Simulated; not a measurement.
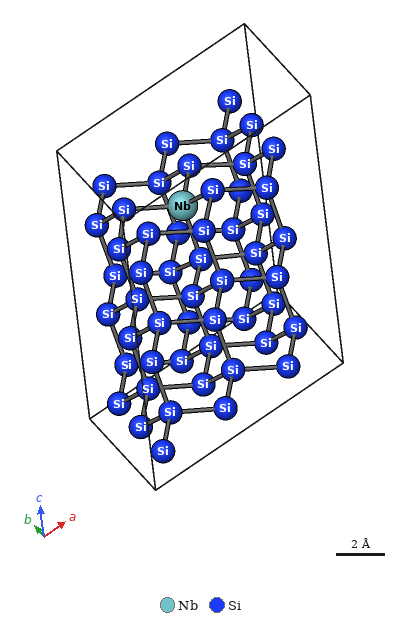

**Figure 1.** The input geometry (ball-and-stick view of the cell of the calculation, seen slightly off an axis). Near neighbours in the crystal (not all of them lie inside the picture): Nb has 4 Si at 2.46 to 2.51 Å; Si has 4 Si at 2.34 to 2.38 Å; Si has 1 Nb at 2.46 to 2.51 Å and 3 Si at 2.34 to 2.38 Å.

**Geometry relaxation of NbSi53 (charge +1) (part 1 of 3)**

- system: NbSi53 (defect cell, 54 atoms in the cell, total charge +1)
- method: DFT PBE, scalar-relativistic, plane waves, PAW, no spin polarisation

The structure derives from an entry of the Crystallography Open Database.

### The input
```yaml
crystal:
  lattice:
    - [8.2045149731, 0.0, -8.2045149731]
    - [0.0, 8.2045149731, -8.2045149731]
    - [8.2045149731, 8.2045149731, 0.0]
  atoms:
    - { symbol: Nb, position: [0.421026891, 0.4113183598, 0.7525034645] }
    - { symbol: Si, position: [0.416047216, 0.4155232255, 0.0863764371] }
    - { symbol: Si, position: [0.4161111155, 0.4152765436, 0.4158824501] }
    - { symbol: Si, position: [0.4160755833, 0.0812320457, 0.7494648006] }
    - { symbol: Si, position: [0.4160308261, 0.0813982697, 0.0865552602] }
    - { symbol: Si, position: [0.4169180126, 0.0829011903, 0.4167696174] }
    - { symbol: Si, position: [0.4161253981, 0.7528655885, 0.7495192646] }
    - { symbol: Si, position: [0.416685515, 0.7495058532, 0.0838488306] }
    - { symbol: Si, position: [0.4161550794, 0.7521036184, 0.4159972548] }
    - { symbol: Si, position: [0.0823676735, 0.4152745505, 0.7495307794] }
    - { symbol: Si, position: [0.0822581813, 0.4155486584, 0.0860943163] }
    - { symbol: Si, position: [0.0834517242, 0.416196685, 0.4169107328] }
    - { symbol: Si, position: [0.0833756891, 0.0828844078, 0.7503222019] }
    - { symbol: Si, position: [0.0834735011, 0.082705388, 0.0837215456] }
    - { symbol: Si, position: [0.0834991324, 0.0828520763, 0.4169025138] }
    - { symbol: Si, position: [0.082680781, 0.7520432857, 0.7495468673] }
    - { symbol: Si, position: [0.0835095043, 0.7495385836, 0.0837370421] }
    - { symbol: Si, position: [0.0835764694, 0.7494491107, 0.4169854359] }
    - { symbol: Si, position: [0.7529013885, 0.4154846284, 0.7494831918] }
    - { symbol: Si, position: [0.750290762, 0.4158866587, 0.0837463464] }
    - { symbol: Si, position: [0.7525257848, 0.4155118606, 0.4158452108] }
    - { symbol: Si, position: [0.7532606599, 0.0812420076, 0.7494559705] }
    - { symbol: Si, position: [0.7502634383, 0.0827434624, 0.0836653949] }
    - { symbol: Si, position: [0.7503273059, 0.0826741251, 0.4168984349] }
    - { symbol: Si, position: [0.7504372832, 0.7494759384, 0.7501180862] }
    - { symbol: Si, position: [0.7503393695, 0.7494904249, 0.0837704179] }
    - { symbol: Si, position: [0.7503277759, 0.7495336062, 0.4169174844] }
    - { symbol: Si, position: [0.5048618266, 0.5033012461, 0.4886499158] }
    - { symbol: Si, position: [0.504282605, 0.5025963712, 0.8378482754] }
    - { symbol: Si, position: [0.5002169126, 0.4993762047, 0.167131463] }
    - { symbol: Si, position: [0.5006460529, 0.1657330154, 0.4999360761] }
    - { symbol: Si, position: [0.5038687739, 0.1493568286, 0.8403936392] }
    - { symbol: Si, position: [0.5006006301, 0.1659489301, 0.1670005345] }
    - { symbol: Si, position: [0.5006439086, 0.8331725676, 0.4999884956] }
    - { symbol: Si, position: [0.5003408688, 0.8327834589, 0.8337487304] }
    - { symbol: Si, position: [0.5002515771, 0.8326263028, 0.1672900136] }
    - { symbol: Si, position: [0.166564358, 0.4997377232, 0.4999937005] }
    - { symbol: Si, position: [0.1557684751, 0.5022237799, 0.8397803367] }
    - { symbol: Si, position: [0.1664897599, 0.4998318289, 0.1671880399] }
    - { symbol: Si, position: [0.1668608796, 0.1661650466, 0.5002611963] }
    - { symbol: Si, position: [0.1665354229, 0.1657319691, 0.8340340107] }
    - { symbol: Si, position: [0.166484089, 0.1659432743, 0.1671651938] }
    - { symbol: Si, position: [0.166611312, 0.8331031793, 0.5000065947] }
    - { symbol: Si, position: [0.1665983036, 0.8331637688, 0.8340488153] }
    - { symbol: Si, position: [0.1668379885, 0.8327905423, 0.1670706181] }
    - { symbol: Si, position: [0.8337320316, 0.4998242458, 0.4999339205] }
    - { symbol: Si, position: [0.8336297141, 0.4993488409, 0.8336611221] }
    - { symbol: Si, position: [0.8335201307, 0.4993926496, 0.1671084639] }
    - { symbol: Si, position: [0.8337668725, 0.1659057287, 0.4999187778] }
    - { symbol: Si, position: [0.8336143053, 0.1659091096, 0.8339990123] }
    - { symbol: Si, position: [0.8335658511, 0.1660501996, 0.1669812087] }
    - { symbol: Si, position: [0.8336638723, 0.8327570046, 0.5002730374] }
    - { symbol: Si, position: [0.8339650706, 0.8325133675, 0.8336806839] }
    - { symbol: Si, position: [0.8335981941, 0.8328231808, 0.1670075001] }
  host:
    lattice:
      - [0.0, 2.7348383244, 2.7348383244]
      - [2.7348383244, 0.0, 2.7348383244]
      - [2.7348383244, 2.7348383244, 0.0]
    atoms:
      - { symbol: Si, position: [0.75, 0.75, 0.75] }
      - { symbol: Si, position: [0.5, 0.5, 0.5] }
total_charge: 1
basis:
  ecutwfc: 420
  xc_grid: 2
kpoints:
  mp_grid: { grid: [2, 2, 2], shift: [0.0, 0.0, 0.0] }
hamiltonian:
  xc: pbe
scf:
  occupations: { method: gaussian, width: 0.01 }
output:
  forces: true
  stress: false
  eigenvalues: true
  charged_corrections:
    defect_position: [0.41666667, 0.41666667, 0.75]
    epsilon: [[12.9813, 0.0, 0.0], [0.0, 12.9813, 0.0], [0.0, 0.0, 12.9813]]
  write_density: true
  write_potential: true
  elf: true
  volumetric_format: npy
relax:
  adjacent_minimum: "off"
  f_tol: 0.025
  max_steps: 60
```

Launch command:
```bash
dft run input.yaml --threads 8 --pin off --max-ram 22528MiB --backend cpu --events-out ev --progress --plain --runs-dir out
```

### Output
```
Engine: dft, aarch64-unknown-linux-gnu
Pseudopotentials: kind: paw
Pseudopotential: Nb, paw, valence charge 13, recommended cutoff 420 eV (normal), Nb.paw
Pseudopotential: Si, paw, valence charge 4, recommended cutoff 420 eV (normal), Si.paw
Functional definition: PBE
  parameter kappa = 0.804
  parameter beta = 0.06672455060314922
  exchange = pbe_x(kappa = kappa, mu = beta*pi^2/3)
  correlation = pbe_c(beta = beta)
Crystal: 54 atoms, lattice volume = 1104.559 Å³
Basis set: ecut = 420 eV, 21595 PW (Γ), exchange–correlation on 160×160×160 points (8 copies of the dense FFT grid, shifted against one another)
Bands: 166, of which v1, the nominal top of the filled ones, is band 112 counted from 1 (111 counted from 0)
Symmetry: 1 space group operations
Space group: P1 (ITA 1), of the structure as read, at distance tolerance 1.0e-4 Å
k-points: 8
Non-local potential: Nb, projectors of the file, l = 0: 3, l = 1: 2, l = 2: 2, l = 3: 1
Non-local potential: Si, projectors of the file, l = 0: 2, l = 1: 2, l = 2: 2
PAW form: soft (Blöchl's): semilocal exchange-correlation on the pseudo side does not see the compensation charge
PAW one-centre angular grid: Nb, 590 points (default); XC on 64 Gauss nodes
PAW one-centre angular grid: Si, 110 points (default); XC on 64 Gauss nodes
Initial density: superposition of atomic densities (neutral atoms scaled as one to the charged cell's electrons: chi_scale 0, normalization atom), corrected by the library's trained network
Initial wavefunctions: pseudopotential atomic-orbital guess
Functional: x = pbe(κ = 0.804, μ = 0.2195149727645171), c = pbe(β = 0.06672455060314922)
SCF iter   1: F=—  HF=-38252.798010 eV  |F-HF|=—  |Δ(HF+E_count)|=         —  Δρ=6.52e-3  dr2=1.29e0  ethr=1.77e-3  ⟨swp⟩=6.0  Hψ=6063  notcnv=0  defer=217
preconditioner: auto → Resta (q_TF=auto, 2.091 Å⁻¹)  ε∞=5.6  [insulator: Δε(μ)=0.219 eV  Ē_g=7.622 eV  σ=0.010 eV  W_gap=1.00  n_scr=168 (ndim 8)  ℏωp=16.4 eV  f_vac=0.000  D(μ)=0.00/eV (n_scr^D=0)  ε∞_Penn≈5.6]
SCF iter   2: F=—  HF=-38252.684238 eV  |F-HF|=—  |Δ(HF+E_count)|=   1.14e-1  Δρ=3.57e-3  dr2=3.52e-1  ethr=5.74e-4  ⟨swp⟩=1.4  Hψ=1531  notcnv=0  defer=303
SCF iter   3: F=—  HF=-38252.692491 eV  |F-HF|=—  |Δ(HF+E_count)|=   8.25e-3  Δρ=2.74e-3  dr2=4.00e-1  ethr=1.57e-4  ⟨swp⟩=2.9  Hψ=1436  notcnv=0  defer=367
SCF iter   4: F=—  HF=-38252.667901 eV  |F-HF|=—  |Δ(HF+E_count)|=   2.46e-2  Δρ=1.64e-3  dr2=1.26e-1  ethr=1.57e-4  ⟨swp⟩=1.9  Hψ=1084  notcnv=0  defer=367
SCF iter   5: F=—  HF=-38252.660567 eV  |F-HF|=—  |Δ(HF+E_count)|=   7.33e-3  Δρ=4.25e-4  dr2=9.55e-3  ethr=5.65e-5  ⟨swp⟩=2.4  Hψ=1280  notcnv=0  defer=367
SCF iter   6: F=—  HF=-38252.661083 eV  |F-HF|=—  |Δ(HF+E_count)|=   5.16e-4  Δρ=4.15e-4  dr2=8.67e-3  ethr=4.26e-6  ⟨swp⟩=1.5  Hψ=1248  notcnv=0  defer=367
SCF iter   7: F=—  HF=-38252.660935 eV  |F-HF|=—  |Δ(HF+E_count)|=   1.48e-4  Δρ=2.28e-4  dr2=2.85e-3  ethr=3.87e-6  ⟨swp⟩=1.0  Hψ=958  notcnv=0  defer=367
SCF iter   8: F=—  HF=-38252.660878 eV  |F-HF|=—  |Δ(HF+E_count)|=   5.78e-5  Δρ=5.76e-5  dr2=1.72e-4  ethr=1.27e-6  ⟨swp⟩=1.0  Hψ=958  notcnv=0  defer=367
SCF iter   9: F=—  HF=-38252.660877 eV  |F-HF|=—  |Δ(HF+E_count)|=   9.86e-7  Δρ=4.71e-5  dr2=1.23e-4  ethr=7.69e-8  ⟨swp⟩=1.4  Hψ=963  notcnv=0  defer=367
SCF iter  10: F=—  HF=-38252.660875 eV  |F-HF|=—  |Δ(HF+E_count)|=   1.89e-6  Δρ=2.19e-5  dr2=2.55e-5  ethr=5.48e-8  ⟨swp⟩=1.0  Hψ=958  notcnv=0  defer=367
SCF iter  11: F=-38252.660872 eV  HF=-38252.660874 eV  |F-HF|=2.10e-6  |Δ(HF+E_count)|=   4.89e-7  Δρ=6.44e-6  dr2=2.27e-6  ethr=6.98e-9  ⟨swp⟩=19.6  Hψ=11270  notcnv=0
SCF 1 converged in 11 iterations: F = -38252.660872 eV  dr2 = 2.27e-6
  greatest PAW one-centre occupation: 0.998 electrons in one spin orbital (limit 2), on the Nb atom at site 0 (counted from 0), in its partial waves of l = 0
relax step   1: F+E_penalty+E_count = -38252.66087222 eV  Δ(F+E_penalty+E_count) = +0.000e0 eV  max|allowed force component| = 4.110e-1 eV/Å  Δτ_max = 0.0000 Å  (11 SCF iters, dr2 threshold 1.56e-5 eV, accepted)
Initial density: handed on by an earlier stage of this run
Initial wavefunctions: those handed on with the density
iter 1 solved again at ethr=1.92e-4 eV; its pass at ethr=3.10e-3 eV (dr2=4.29e-1 eV) is discarded
SCF iter   1: F=—  HF=-38252.739631 eV  |F-HF|=—  |Δ(HF+E_count)|=         —  Δρ=3.11e-3  dr2=4.28e-1  ethr=1.92e-4  ⟨swp⟩=1.1  Hψ=3187  notcnv=0  defer=365
preconditioner: auto → Resta (q_TF=auto, 2.091 Å⁻¹)  ε∞=5.7  [insulator: Δε(μ)=0.124 eV  Ē_g=7.609 eV  σ=0.010 eV  W_gap=1.00  n_scr=168 (ndim 8)  ℏωp=16.4 eV  f_vac=0.000  D(μ)=0.00/eV (n_scr^D=0)  ε∞_Penn≈5.7]
SCF iter   2: F=—  HF=-38252.706085 eV  |F-HF|=—  |Δ(HF+E_count)|=   3.35e-2  Δρ=1.40e-3  dr2=7.17e-2  ethr=1.91e-4  ⟨swp⟩=2.4  Hψ=1148  notcnv=0  defer=365
SCF iter   3: F=—  HF=-38252.709474 eV  |F-HF|=—  |Δ(HF+E_count)|=   3.39e-3  Δρ=2.31e-3  dr2=2.92e-1  ethr=3.20e-5  ⟨swp⟩=2.9  Hψ=1277  notcnv=0  defer=365  recentre
SCF iter   4: F=—  HF=-38252.702464 eV  |F-HF|=—  |Δ(HF+E_count)|=   7.01e-3  Δρ=2.41e-4  dr2=1.07e-3  ethr=3.20e-5  ⟨swp⟩=2.0  Hψ=1024  notcnv=0  defer=365
SCF iter   5: F=—  HF=-38252.702994 eV  |F-HF|=—  |Δ(HF+E_count)|=   5.30e-4  Δρ=2.38e-4  dr2=2.46e-3  ethr=4.77e-7  ⟨swp⟩=2.1  Hψ=2242  notcnv=0  defer=365
SCF iter   6: F=—  HF=-38252.702918 eV  |F-HF|=—  |Δ(HF+E_count)|=   7.61e-5  Δρ=4.26e-5  dr2=5.15e-5  ethr=4.77e-7  ⟨swp⟩=1.8  Hψ=986  notcnv=0  defer=365
SCF iter   7: F=—  HF=-38252.702917 eV  |F-HF|=—  |Δ(HF+E_count)|=   8.74e-7  Δρ=2.47e-5  dr2=1.41e-5  ethr=4.71e-9  ⟨swp⟩=18.2  Hψ=11289  notcnv=0
SCF iter   8: F=-38252.702914 eV  HF=-38252.702916 eV  |F-HF|=1.96e-6  |Δ(HF+E_count)|=   4.67e-7  Δρ=7.28e-6  dr2=2.36e-6  ethr=4.71e-9  ⟨swp⟩=9.0  Hψ=7263  notcnv=0
SCF 2 converged in 8 iterations: F = -38252.702914 eV  dr2 = 2.36e-6
relax step   2: F+E_penalty+E_count = -38252.70291434 eV  Δ(F+E_penalty+E_count) = -4.204e-2 eV  max|allowed force component| = 1.448e-1 eV/Å  Δτ_max = 0.0435 Å  (8 SCF iters, dr2 threshold 1.06e-5 eV, accepted)
SCF iter   1: F=—  HF=-38252.708971 eV  |F-HF|=—  |Δ(HF+E_count)|=         —  Δρ=1.66e-3  dr2=1.55e-1  ethr=1.19e-4  ⟨swp⟩=2.5  Hψ=1660  notcnv=0  defer=373
preconditioner: auto → Kerker (q_TF=auto, 2.091 Å⁻¹)  [metal: Δε(μ)=0.008 eV  Ē_g=7.600 eV  σ=0.010 eV  W_gap=0.43  n_scr=168 (ndim 8)  ℏωp=16.4 eV  f_vac=0.000  D(μ)=45.80/eV (n_scr^D=386)]
SCF iter   2: F=—  HF=-38252.706740 eV  |F-HF|=—  |Δ(HF+E_count)|=   2.23e-3  Δρ=6.47e-4  dr2=2.42e-2  ethr=6.91e-5  ⟨swp⟩=1.2  Hψ=1534  notcnv=0  defer=367
SCF iter   3: F=—  HF=-38252.706155 eV  |F-HF|=—  |Δ(HF+E_count)|=   5.84e-4  Δρ=2.67e-4  dr2=8.37e-4  ethr=1.08e-5  ⟨swp⟩=1.0  Hψ=961  notcnv=0  defer=367
preconditioner: auto → Resta (q_TF=auto, 2.091 Å⁻¹)  ε∞=5.7  [insulator: Δε(μ)=0.013 eV  Ē_g=7.601 eV  σ=0.010 eV  W_gap=0.63  n_scr=168 (ndim 8)  ℏωp=16.4 eV  f_vac=0.000  D(μ)=32.04/eV (n_scr^D=228)  ε∞_Penn≈5.7]
SCF iter   4: F=—  HF=-38252.706983 eV  |F-HF|=—  |Δ(HF+E_count)|=   8.28e-4  Δρ=4.44e-4  dr2=9.18e-3  ethr=3.74e-7  ⟨swp⟩=2.0  Hψ=1892  notcnv=0  defer=367
SCF iter   5: F=—  HF=-38252.706688 eV  |F-HF|=—  |Δ(HF+E_count)|=   2.95e-4  Δρ=9.91e-5  dr2=4.84e-4  ethr=3.74e-7  ⟨swp⟩=2.0  Hψ=1161  notcnv=0  defer=367
SCF iter   6: F=—  HF=-38252.706674 eV  |F-HF|=—  |Δ(HF+E_count)|=   1.40e-5  Δρ=1.31e-5  dr2=3.12e-6  ethr=2.16e-7  ⟨swp⟩=1.0  Hψ=961  notcnv=0  defer=367
SCF iter   7: F=—  HF=-38252.706674 eV  |F-HF|=—  |Δ(HF+E_count)|=   2.17e-7  Δρ=1.17e-5  dr2=5.56e-6  ethr=5.85e-10  ⟨swp⟩=15.9  Hψ=10242  notcnv=0
SCF iter   8: F=-38252.706674 eV  HF=-38252.706674 eV  |F-HF|=1.89e-7  |Δ(HF+E_count)|=   1.47e-7  Δρ=2.97e-6  dr2=2.25e-7  ethr=5.85e-10  ⟨swp⟩=7.0  Hψ=6934  notcnv=0
SCF 3 converged in 8 iterations: F = -38252.706674 eV  dr2 = 2.25e-7
relax step   3: F+E_penalty+E_count = -38252.70667370 eV  Δ(F+E_penalty+E_count) = -3.759e-3 eV  max|allowed force component| = 2.339e-2 eV/Å  Δτ_max = 0.0143 Å  (8 SCF iters, dr2 threshold 1.31e-6 eV, accepted)
iter 1 solved again at ethr=1.02e-10 eV; its pass at ethr=3.10e-3 eV (dr2=2.28e-7 eV) is discarded
SCF iter   1: F=—  HF=-38252.706659 eV  |F-HF|=—  |Δ(HF+E_count)|=         —  Δρ=3.15e-6  dr2=2.46e-7  ethr=1.02e-10  ⟨swp⟩=1.0  Hψ=3120  notcnv=0
preconditioner: auto → Resta (q_TF=auto, 2.091 Å⁻¹)  ε∞=5.7  [insulator: Δε(μ)=0.014 eV  Ē_g=7.601 eV  σ=0.010 eV  W_gap=0.67  n_scr=168 (ndim 8)  ℏωp=16.4 eV  f_vac=0.000  D(μ)=29.73/eV (n_scr^D=180)  ε∞_Penn≈5.7]
iter 2 did not close the SCF: its close was put off for the readings that it lacked (scf_convergence_deferred on its scf_iter line)
SCF iter   2: F=-38252.706674 eV  HF=-38252.706674 eV  |F-HF|=1.57e-8  |Δ(HF+E_count)|=   1.46e-5  Δρ=9.87e-7  dr2=2.27e-8  ethr=1.02e-10  ⟨swp⟩=2.0  Hψ=1825  notcnv=0
iter 3 did not close the SCF: its close was put off for the readings that it lacked (scf_convergence_deferred on its scf_iter line)
SCF iter   3: F=-38252.706674 eV  HF=-38252.706674 eV  |F-HF|=4.16e-9  |Δ(HF+E_count)|=  1.60e-10  Δρ=5.41e-7  dr2=7.23e-9  ethr=1.02e-11  ⟨swp⟩=1.0  Hψ=961  notcnv=0
iter 4 did not close the SCF: its close was put off for the readings that it lacked (scf_convergence_deferred on its scf_iter line)
SCF iter   4: F=-38252.706674 eV  HF=-38252.706674 eV  |F-HF|=1.89e-10  |Δ(HF+E_count)|=  7.28e-10  Δρ=2.04e-7  dr2=7.71e-10  ethr=3.23e-12  ⟨swp⟩=2.0  Hψ=991  notcnv=0
iter 5 did not close the SCF: its close was put off for the readings that it lacked (scf_convergence_deferred on its scf_iter line)
SCF iter   5: F=-38252.706674 eV  HF=-38252.706674 eV  |F-HF|=2.91e-11  |Δ(HF+E_count)|=  1.60e-10  Δρ=6.17e-8  dr2=5.73e-11  ethr=1.00e-12  ⟨swp⟩=1.2  Hψ=963  notcnv=0
SCF iter   6: F=-38252.706674 eV  HF=-38252.706674 eV  |F-HF|=0.00e0  |Δ(HF+E_count)|=  2.91e-11  Δρ=1.27e-8  dr2=3.33e-12  ethr=1.00e-12  ⟨swp⟩=4.2  Hψ=4848  notcnv=0
SCF 4 converged in 6 iterations: F = -38252.706674 eV  dr2 = 3.33e-12
relax step   4: F+E_penalty+E_count = -38252.70667388 eV  Δ(F+E_penalty+E_count) = -1.809e-7 eV  max|allowed force component| = 2.323e-2 eV/Å  Δτ_max = 0.0000 Å  (6 SCF iters, accepted)
```

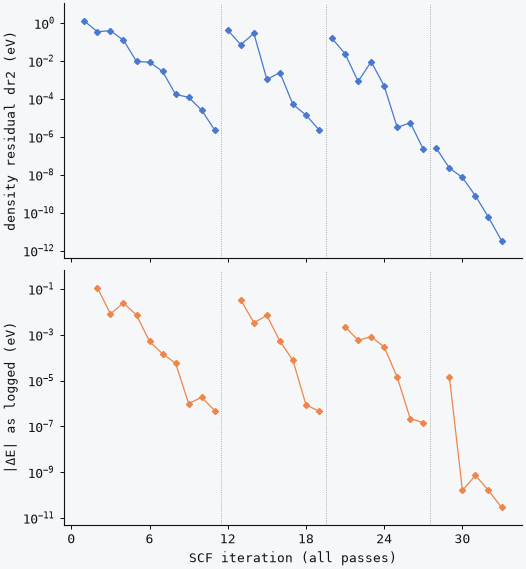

**Figure 2.** Convergence of the self-consistent field: density residual dr2 and size of the energy change against the SCF iteration. The dotted lines part the SCF passes of the relaxation: geometry steps, rejected trials and re-solves on a re-selected basis. The passes take 11, 8, 8 and 6 iterations.

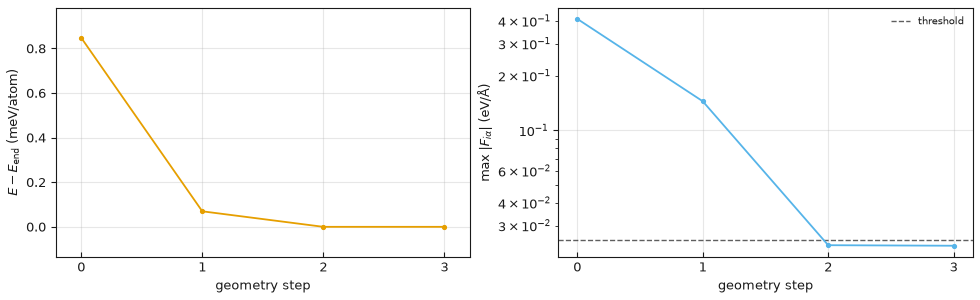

**Figure 3.** Progress of the relaxation, step by step (the first geometry is step 0 here and step 1 in the log).

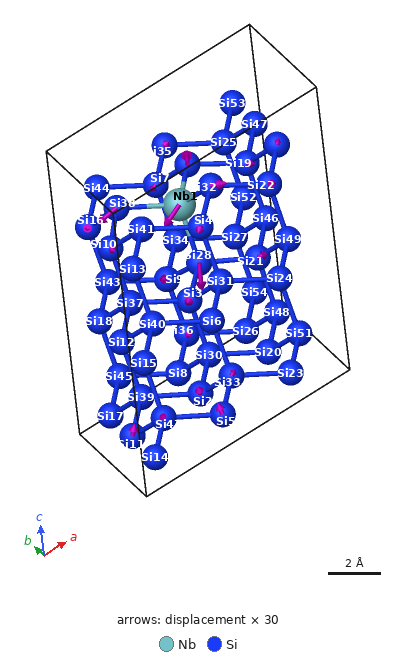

**Figure 4.** The starting structure with the displacements as pink arrows, magnified 30 times (ball-and-stick view of the cell of the calculation, seen slightly off an axis). The atom that moves furthest is Si28 (0.039 Å). Largest moves by element: Si 0.039 Å, Nb 0.036 Å. The cell doesn't change. Among the contacts that change: Nb1–Si29 2.463 → 2.518 Å, Nb1–Si32 2.482 → 2.519 Å, Si11–Si38 2.335 → 2.362 Å, Nb1–Si28 2.500 → 2.518 Å. Over 3 geometry steps the energy falls by 0.8 meV per atom. The largest force component goes from 0.41 to 0.023 eV/Å. (Atoms are counted from 1 in the order of the input.)

```
SCF converged after 6 iterations
Free energy (F): -38252.706674 eV
Harris-Foulkes:  -38252.706674 eV  (|F-HF|=0.00e0)
Internal energy: -38252.705191 eV  (E = F + TS)
E sigma→0 (E₀):  -38252.705932 eV
Entropy (-TS):   -0.001483 eV (-0.027 meV/atom)
Fermi energy:    6.030720 eV
--- Per-component energies (eV) ---
  E_band       = 19.917535
  E_kinetic    = 2510.165915
  E_local      = -3050.800168  (includes V_loc(G=0)·N_el)
  E_nonlocal   = 1492.040230
  E_hartree    = 988.044107
  E_xc         = -3084.324578
  E_vxc        = -2669.083852  (∫ρ·V_xc dr)
  E_paw        = -30250.259325  (= ΣΔE_a)
  E_vpaw       = -238.493205  (= ΣTr[D̂ρ^β])
  E_aug_tail   = 0.000344  (compensation charges beyond the density's cutoff)
  E_ewald      = -6857.571716
  E_smearing   = -0.001483  (= −TS)
  E_closure    = -0.000000  (closes the sum)
  E_deformation_potential = 12.499765  (in the stress; not in F)
  Σ components = -38252.706674   (vs F -38252.706674, Δ=0.00e0)
```

Timing: the PBE relaxation behind this (54 atoms in its input) took 86 s of wall time on 8 threads of Arm Neoverse V1, with a peak memory of 7.6 GiB. The machine was shared, and the program was a development build.
